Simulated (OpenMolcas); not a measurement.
**Multiconfigurational calculation, with input and output: F⁵⁺**

System: F⁵⁺.
Method: state-averaged SS-CASPT2, IPEA shift 0, sigma1 shift 0.5 hartree, active space 2 electrons in the shells 2s 2p 3s 3p, basis ANO-L-VDZP, non-relativistic scalar Hamiltonian, spin-orbit coupling by RASSI with atomic mean-field integrals (OpenMolcas).

**Key numbers**

```tsv
quantity	value
outcome	converged
lowest level	2s² ¹S₀
first excited level	2s 2p ³P°₀, 108,219 cm⁻¹
energy of the lowest spin-free term	−87.99595 hartree
energy of the lowest spin-orbit level	−87.99595 hartree
CASPT2 correlation energy	−0.0008 hartree
largest spread among components of a term	0.0 cm⁻¹
lowest reference weight	0.992
hardware	1 thread of Arm Neoverse V1, 24 GiB of memory available, shared host
wall time	1.5 s
```

**Notes**

Limits: extra active shells serve correlation only, their own levels not computed; small basis contracted for the neutral atom, rough for a high charge; only configurations of the active space are included.

**Input file**
```
&GATEWAY
Coord
1

F 0.0 0.0 0.0
Basis=ANO-L-VDZP
Group=XYZ
NoMove
AngMom=0.0 0.0 0.0
AMFI
&SEWARD
&RASSCF
FileOrb=start.orb
Symmetry=1
Spin=3
nActEl=2 0 0
Inactive=1 0
Ras2=1 3
CIRoot=3 3 1
SDav=3
CIMx=300
Iter=120 100
PrWF=0.3
OrbListing=Nothing
MaxOrb=0
Atom
>>> COPY $Project.JobIph JOBPRE
&RASSCF
FileOrb=start.orb
Symmetry=1
Spin=3
nActEl=2 0 0
Inactive=1 0
Ras2=2 6
CIRoot=3 3 1
SDav=16
CIMx=300
Iter=120 100
PrWF=0.3
OrbListing=Nothing
MaxOrb=0
Atom
>>> COPY $Project.JobIph JOB001
&RASSCF
FileOrb=start.orb
Symmetry=1
Spin=1
nActEl=2 0 0
Inactive=1 0
Ras2=2 6
CIRoot=19 19 1
SDav=24
CIMx=300
Iter=120 100
PrWF=0.3
OrbListing=Nothing
MaxOrb=0
Atom
CIOnly
>>> COPY $Project.JobIph JOB002
&RASSCF
FileOrb=start.orb
Symmetry=2
Spin=3
nActEl=2 0 0
Inactive=1 0
Ras2=2 6
CIRoot=3 3 1
SDav=12
CIMx=300
Iter=120 100
PrWF=0.3
OrbListing=Nothing
MaxOrb=0
Atom
>>> COPY $Project.JobIph JOB003
&RASSCF
FileOrb=start.orb
Symmetry=2
Spin=1
nActEl=2 0 0
Inactive=1 0
Ras2=2 6
CIRoot=12 12 1
SDav=12
CIMx=300
Iter=120 100
PrWF=0.3
OrbListing=Nothing
MaxOrb=0
Atom
CIOnly
>>> COPY $Project.JobIph JOB004
&RASSI
NrOfJobIphs=4 3 6 3 3
1 2 3
1 2 3 4 5 6
1 2 3
1 2 3
IphNames
JOB001
JOB002
JOB003
JOB004
EJob
SpinOrbit
DIPRint=1.0
SOCoupling=1000.0
Subsets=2
MEES
Property=10
'ANGMOM' 1 'ANGMOM' 2 'ANGMOM' 3 'MLTPL  1' 1 'MLTPL  1' 2 'MLTPL  1' 3
'AMFI' 1 'AMFI' 2 'AMFI' 3 'MLTPL  2' 6
SOProperty=3
'ANGMOM' 1 'ANGMOM' 2 'ANGMOM' 3
>>> COPY JOB001 $Project.JobIph
&CASPT2
Multistate=3 1 2 3
NoMult
Frozen=1 0
IPEA=0.0
Sig1=0.5
MaxIter=60
WThr=0.0 0.3 0.05
PrWF=0.5
NoMix
>>> COPY JOB002 $Project.JobIph
&CASPT2
Multistate=6 1 2 3 4 5 6
NoMult
Frozen=1 0
IPEA=0.0
Sig1=0.5
MaxIter=60
WThr=0.0 0.3 0.05
PrWF=0.5
NoMix
>>> COPY JOB003 $Project.JobIph
&CASPT2
Multistate=3 1 2 3
NoMult
Frozen=1 0
IPEA=0.0
Sig1=0.5
MaxIter=60
WThr=0.0 0.3 0.05
PrWF=0.5
NoMix
>>> COPY JOB004 $Project.JobIph
&CASPT2
Multistate=3 1 2 3
NoMult
Frozen=1 0
IPEA=0.0
Sig1=0.5
MaxIter=60
WThr=0.0 0.3 0.05
PrWF=0.5
NoMix
```

The file start.orb holds starting orbitals from an earlier step. A driver script formed the levels outside the program, from RASSI's spin-orbit matrix and the CASPT2 energies (for multi-state variants, the effective Hamiltonian), averaged over the components of each term or state. The log and the time are those of the CASPT2 step.

Command:
```bash
OMP_NUM_THREADS=1 MOLCAS_MEM=2252 MOLCAS_PROJECT=a pymolcas a.inp > a.log  # once for each step of the input, in one work folder
```

**Log (extracts)**
```
--- CASPT2 ---
Orbital specifications:
      -----------------------

      Symmetry species                           1   2
                                                ag  au
      Frozen orbitals                            1   0
      Inactive orbitals                          0   0
      Active orbitals                            2   6
      Secondary orbitals                         5   0
      Deleted orbitals                           0   0
      Number of basis functions                  8   6
Type of calculation                        SS-CASPT2
      Fock operator                              state-specific
      IPEA shift                                 0.00
      Real shift                                 0.00
      Imaginary shift                            0.00
      Sigma^1 regularizer                        0.50
      The input orbitals will be transformed to quasi-canonical
Reference energy:         -86.7405965748
      E2 (Non-variational):      -0.0035683568
      Shift correction:          -0.0000000018
      E2 (Variational):          -0.0035683586
      Total energy:             -86.7441649334
      Residual norm:              0.0000000000
      Reference weight:           0.99951
      Contributions to the CASPT2 correlation energy
      Active & Virtual Only:         -0.0035683568
      One Inactive Excited:           0.0000000000
      Two Inactive Excited:           0.0000000000
Reference energy:         -86.7405965748
      E2 (Non-variational):      -0.0035683568
      Shift correction:          -0.0000000018
      E2 (Variational):          -0.0035683586
      Total energy:             -86.7441649334
      Residual norm:              0.0000000000
      Reference weight:           0.99951
      Contributions to the CASPT2 correlation energy
      Active & Virtual Only:         -0.0035683568
      One Inactive Excited:           0.0000000000
      Two Inactive Excited:           0.0000000000
::    CASPT2 Root  1     Total energy:    -86.74416493
::    CASPT2 Root  2     Total energy:    -86.74416493
::    CASPT2 Root  3     Total energy:    -86.74416493
--- CASPT2 ---
Orbital specifications:
      -----------------------

      Symmetry species                           1   2
                                                ag  au
      Frozen orbitals                            1   0
      Inactive orbitals                          0   0
      Active orbitals                            2   6
      Secondary orbitals                         5   0
      Deleted orbitals                           0   0
      Number of basis functions                  8   6
Type of calculation                        SS-CASPT2
      Fock operator                              state-specific
      IPEA shift                                 0.00
      Real shift                                 0.00
      Imaginary shift                            0.00
      Sigma^1 regularizer                        0.50
      The input orbitals will be transformed to quasi-canonical
Reference energy:         -87.9951851459
      E2 (Non-variational):      -0.0007674196
      Shift correction:          -0.0000000000
      E2 (Variational):          -0.0007674196
      Total energy:             -87.9959525654
      Residual norm:              0.0000000000
      Reference weight:           0.99992
      Contributions to the CASPT2 correlation energy
      Active & Virtual Only:         -0.0007674196
      One Inactive Excited:           0.0000000000
      Two Inactive Excited:           0.0000000000
Reference energy:         -86.6147060673
      E2 (Non-variational):      -0.0283829344
      Shift correction:          -0.0000314963
      E2 (Variational):          -0.0284144307
      Total energy:             -86.6431204980
      Residual norm:              0.0000008786
      Reference weight:           0.99216
      Contributions to the CASPT2 correlation energy
      Active & Virtual Only:         -0.0283829344
      One Inactive Excited:           0.0000000000
      Two Inactive Excited:           0.0000000000
::    CASPT2 Root  1     Total energy:    -87.99595257
::    CASPT2 Root  2     Total energy:    -86.64312050
::    CASPT2 Root  3     Total energy:    -86.64312050
::    CASPT2 Root  4     Total energy:    -86.64312050
::    CASPT2 Root  5     Total energy:    -86.64312051
::    CASPT2 Root  6     Total energy:    -86.64312051
--- CASPT2 ---
Orbital specifications:
      -----------------------

      Symmetry species                           1   2
                                                ag  au
      Frozen orbitals                            1   0
      Inactive orbitals                          0   0
      Active orbitals                            2   6
      Secondary orbitals                         5   0
      Deleted orbitals                           0   0
      Number of basis functions                  8   6
Type of calculation                        SS-CASPT2
      Fock operator                              state-specific
      IPEA shift                                 0.00
      Real shift                                 0.00
      Imaginary shift                            0.00
      Sigma^1 regularizer                        0.50
      The input orbitals will be transformed to quasi-canonical
Reference energy:         -87.4964578785
      E2 (Non-variational):      -0.0044272423
      Shift correction:          -0.0000004786
      E2 (Variational):          -0.0044277209
      Total energy:             -87.5008855993
      Residual norm:              0.0000000000
      Reference weight:           0.99904
      Contributions to the CASPT2 correlation energy
      Active & Virtual Only:         -0.0044272423
      One Inactive Excited:           0.0000000000
      Two Inactive Excited:           0.0000000000
Reference energy:         -87.4964578785
      E2 (Non-variational):      -0.0044272423
      Shift correction:          -0.0000004786
      E2 (Variational):          -0.0044277209
      Total energy:             -87.5008855993
      Residual norm:              0.0000000000
      Reference weight:           0.99904
      Contributions to the CASPT2 correlation energy
      Active & Virtual Only:         -0.0044272423
      One Inactive Excited:           0.0000000000
      Two Inactive Excited:           0.0000000000
::    CASPT2 Root  1     Total energy:    -87.50088560
::    CASPT2 Root  2     Total energy:    -87.50088560
::    CASPT2 Root  3     Total energy:    -87.50088560
--- CASPT2 ---
Orbital specifications:
      -----------------------

      Symmetry species                           1   2
                                                ag  au
      Frozen orbitals                            1   0
      Inactive orbitals                          0   0
      Active orbitals                            2   6
      Secondary orbitals                         5   0
      Deleted orbitals                           0   0
      Number of basis functions                  8   6
Type of calculation                        SS-CASPT2
      Fock operator                              state-specific
      IPEA shift                                 0.00
      Real shift                                 0.00
      Imaginary shift                            0.00
      Sigma^1 regularizer                        0.50
      The input orbitals will be transformed to quasi-canonical
Reference energy:         -87.0513295073
      E2 (Non-variational):      -0.0314643534
      Shift correction:          -0.0000033808
      E2 (Variational):          -0.0314677342
      Total energy:             -87.0827972415
      Residual norm:              0.0000000000
      Reference weight:           0.99322
      Contributions to the CASPT2 correlation energy
      Active & Virtual Only:         -0.0314643534
      One Inactive Excited:           0.0000000000
      Two Inactive Excited:           0.0000000000
Reference energy:         -87.0513295073
      E2 (Non-variational):      -0.0314643534
      Shift correction:          -0.0000033808
      E2 (Variational):          -0.0314677342
      Total energy:             -87.0827972415
      Residual norm:              0.0000000000
      Reference weight:           0.99322
      Contributions to the CASPT2 correlation energy
      Active & Virtual Only:         -0.0314643534
      One Inactive Excited:           0.0000000000
      Two Inactive Excited:           0.0000000000
::    CASPT2 Root  1     Total energy:    -87.08279724
::    CASPT2 Root  2     Total energy:    -87.08279724
::    CASPT2 Root  3     Total energy:    -87.08279724
```

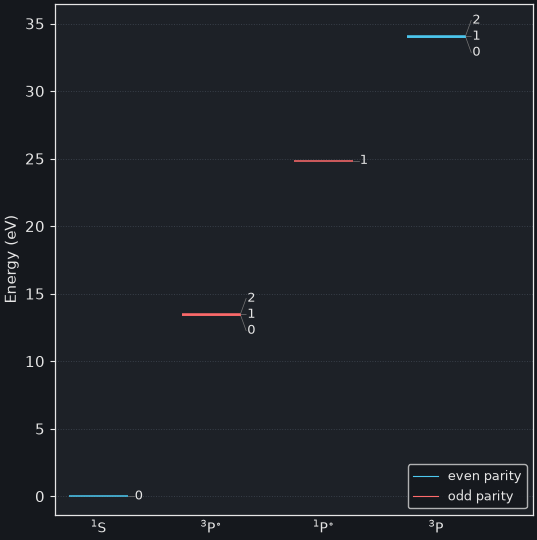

Figure 1. Level diagram of F⁵⁺ (fluorine, Z = 9). The lowest level is 2s² ¹S₀. The first excited level, 2s 2p ³P°₀, lies at 13.4 eV. It is also the lowest level of opposite parity. The leading LS term holds 100 % of a level on average.

| Configuration | Level | E (eV) | LS purity (%) |
| --- | --- | --- | --- |
| 2s² | ¹S₀ | 0 | 100 |
| 2s 2p | ³P°₀ | 13.42 | 100 |
| 2s 2p | ³P°₁ | 13.44 | 100 |
| 2s 2p | ³P°₂ | 13.50 | 100 |
| 2s 2p | ¹P°₁ | 24.85 | 100 |
| 2p² | ³P₀ | 34.01 | 100 |
| 2p² | ³P₁ | 34.04 | 100 |
| 2p² | ³P₂ | 34.09 | 100 |
